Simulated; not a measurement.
**Atomic calculation, with input and output: Hs⁴⁺**

System: the hassium ion Hs⁴⁺ in the configuration [Rn] 5f14 6d3 7p1 (high spin).
Method: scalar-relativistic Kohn-Sham, PBEsol, spin-polarised, spherical densities, finite nucleus (the in-house radial solver).

**Input**
```
Z 108
configuration [Rn] 5f14 6d3 7p1
relativity scalar-relativistic
functional pbe_sol,pbe_sol
spin polarised
nucleus finite rms 5.9666 fm
c 137.035999084
```

Energies in input and log are in hartree, lengths in bohr (the nuclear radius in fm).

Hardware: 1 CPU thread, shared host.

**The program's output**
```
1s      1   1.0000       -6398.74850014
2s      1   1.0000       -1280.87196662
2p      1   3.0000        -987.55287349
3s      1   1.0000        -340.83441024
3p      1   3.0000        -262.11487781
3d      1   5.0000        -210.45271028
4s      1   1.0000         -96.35412733
4p      1   3.0000         -70.83559707
4d      1   5.0000         -51.16042950
4f      1   7.0000         -32.32610134
5s      1   1.0000         -25.19532037
5p      1   3.0000         -16.79325278
5d      1   5.0000          -9.76802657
5f      1   7.0000          -3.32899868
6s      1   1.0000          -5.60129581
6p      1   3.0000          -3.46611776
6d      1   3.0000          -1.78674671
7p      1   1.0000          -1.19328755
1s      2   1.0000       -6398.74811373
2s      2   1.0000       -1280.86785736
2p      2   3.0000        -987.54894942
3s      2   1.0000        -340.83264747
3p      2   3.0000        -262.11307294
3d      2   5.0000        -210.44974644
4s      2   1.0000         -96.35055857
4p      2   3.0000         -70.83225653
4d      2   5.0000         -51.15652986
4f      2   7.0000         -32.32240698
5s      2   1.0000         -25.18709733
5p      2   3.0000         -16.78597840
5d      2   5.0000          -9.76033527
5f      2   7.0000          -3.31077589
6s      2   1.0000          -5.56345291
6p      2   3.0000          -3.39580431
6d      2   0.0000          -1.68309501
7p      2   0.0000          -1.09344615
Etot -42511.66350868837
Ekin 54590.02012039523
Encl -111627.67769172235
Eh 15151.435790527194
Exc -625.4417278884453
err 8.628714534248593e-09
it 15
```

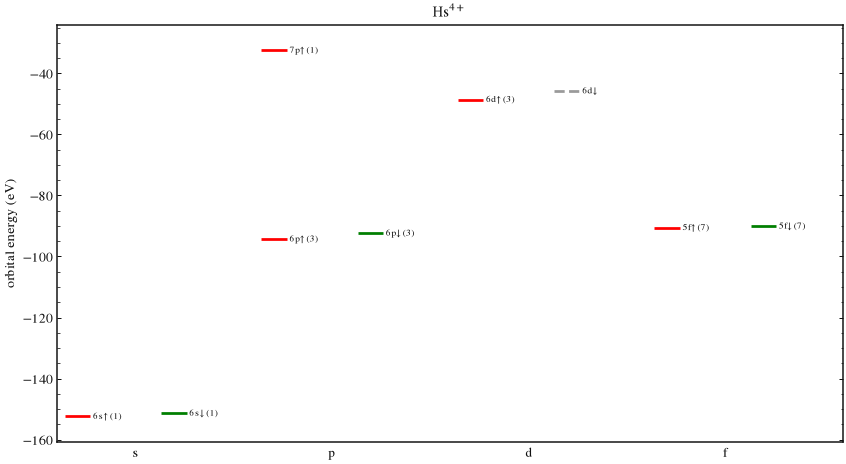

*The outer levels are drawn by angular momentum (occupations in brackets, up spins at the left of each column and down spins at the right, empty levels dashed).*

The highest occupied level is 7p up at −32.5 eV. The highest 4 occupied levels, from the top down, are 7p up (−32.5 eV), 6d up (−48.6 eV), 5f down (−90.1 eV), 5f up (−90.6 eV). The lowest empty level drawn is 6d down at −45.8 eV. The largest exchange splitting (down less up) among the shells drawn in both spins is that of 6d, 2.82 eV. The order isn't aufbau: the empty 6d down level lies under the highest occupied one.

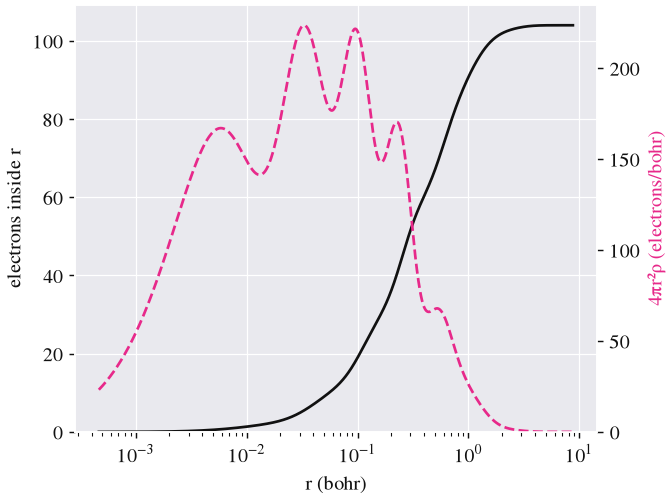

*The number of electrons inside radius r (solid) and the radial density 4πr²ρ (dashed).*

The count levels off at 104 electrons. Half of them lie within 0.304 bohr, 90 % within 1.12 bohr and 99 % within 2.48 bohr. The radial density has minima at 0.0131, 0.0584, 0.164 and 0.439 bohr, where the count stands at 1.8, 10.5, 30.4 and 63.0; these part the shells that the density resolves.

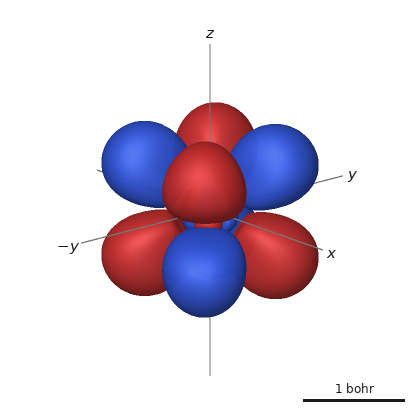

*The 5f(xyz) orbital of up spin. The radial function comes from the spherical calculation and is multiplied by a real spherical harmonic; the overall sign is chosen so that the largest lobe of P(r) is positive; at the scalar-relativistic level it is the large component. The surface of constant |ψ| that holds about 80 % of the electron is drawn, blue where ψ is positive and red where it is negative.*

It has the three coordinate planes as nodes and 1 radial node, at r = 0.321 bohr. The outermost maximum of P² lies at 0.670 bohr, ⟨r⟩ = 0.799 bohr, 90 % of the charge lies within 1.22 bohr, and the eigenvalue is −90.6 eV, with 7 electrons in the shell for this spin.

**Summary**

- outcome: converged
- total energy: −42511.6635 hartree
- kinetic energy: 54590.0201 hartree
- electron–nucleus energy: −111627.6777 hartree
- Hartree energy: 15151.4358 hartree
- exchange–correlation energy: −625.441728 hartree
- radius at density 0.001 e/bohr³: 3.94 bohr
- SCF iterations: 15

The run behind this took 0.5 s on one thread (processor not recorded).
